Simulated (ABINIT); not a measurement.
PtSe2 (P-3m1), treated twice.

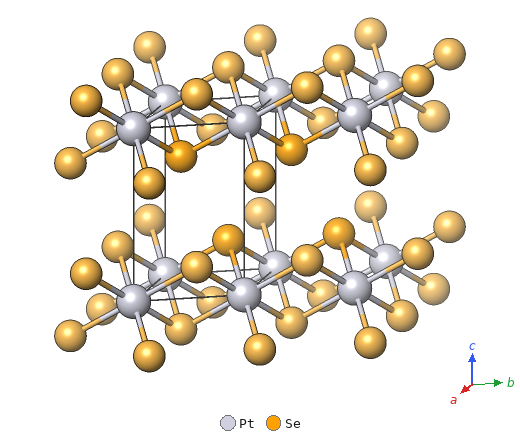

The structure (platinum light grey, selenium orange). 1×2×1 cells are drawn. Some periodic images of atoms are drawn too.

```
Pt Se
1.0
     3.71731    0.00000    0.00000
    -1.85865    3.21928    0.00000
     0.00000    0.00000    5.82007
Pt Se
1 2
Direct
  0.00000 0.00000 0.00000
  0.66667 0.33333 0.77461
  0.33333 0.66667 0.22539
```

The cell and positions are those that the Materials Project relaxed with its own functionals (PBE, PBE+U or r2SCAN), kept fixed. Spin-orbit coupling is left out unless a run names it.

The first (ABINIT, G0W0 on PBE, norm-conserving files, 3×3×2 mesh, 83 bands, screening to 68.6 eV, Godby-Needs plasmon pole) moved the gap on the mesh from 0.74 eV to 1.44 eV.

Q: What gap does the second give (ABINIT, G0W0 on PBE, norm-conserving files, 3×3×2 mesh, 219 bands, screening to 164.9 eV, Godby-Needs plasmon pole)?

1.54 eV, that is +0.10 eV from the first. More bands and a higher cutoff deepen the correlation part, unequally for the two edges.

A denser mesh or path gives a starting gap of 0.60 eV: the GW mesh misses a band edge, so its gaps are not the fundamental one.

The 3×3×2 mesh is coarse for this cell, which bears on the long-range parts of exchange and screening.

Wall times in the study that this comes from, which may hold more runs than are used here (ABINIT, PBE, PtSe2, 3 atoms, cutoff 48 Ha), all on 4 MPI ranks of Arm Neoverse V2, shared host:

| run | k-mesh | bands | screening cutoff | frequencies | wall time |
| --- | --- | --- | --- | --- | --- |
| SCF | 6×6×4 | – | – | – | 90 s |
| states at fixed density | 3×3×2 | 476 | – | – | 8.7 min |
| screening | 3×3×2 | 83 | 2.5 Ha | plasmon pole | 22 s |
| G0W0 self-energy | 3×3×2 | 83 | 2.5 Ha | plasmon pole | 6.5 s |
| screening | 3×3×2 | 219 | 6.1 Ha | plasmon pole | 91 s |
| G0W0 self-energy | 3×3×2 | 219 | 6.1 Ha | plasmon pole | 33 s |

Each time is that of one step. Some steps read the files of earlier runs, which need not all be listed here.

[Paths, hosts, dates, memory and timing lines, banners, echoed tables and standing remarks are left out of the program output.]

[Logs are printed without paths, hosts, clocks, repeated set-up lines and the standing remarks that a program may print on its own settings, such as how far it seeks lower states.]

[Runs of the session that timed out or met a known fault of the program may be left out.]

[Hosts, paths, dates, database ids (printed as entryN), source tags and the programs' standing remarks are cut or masked in the printed files.]

[G0W0 gaps are taken among the corrected bands and points alone; a level outside them can change the order at an edge.]

[Where the unnamed code stands beside ABINIT at settings called matched, ABINIT's density can come from a denser mesh and the files from another edition; pairs whose starting gaps differed by over 0.03 eV were left out, so agreement reads better than it is.]
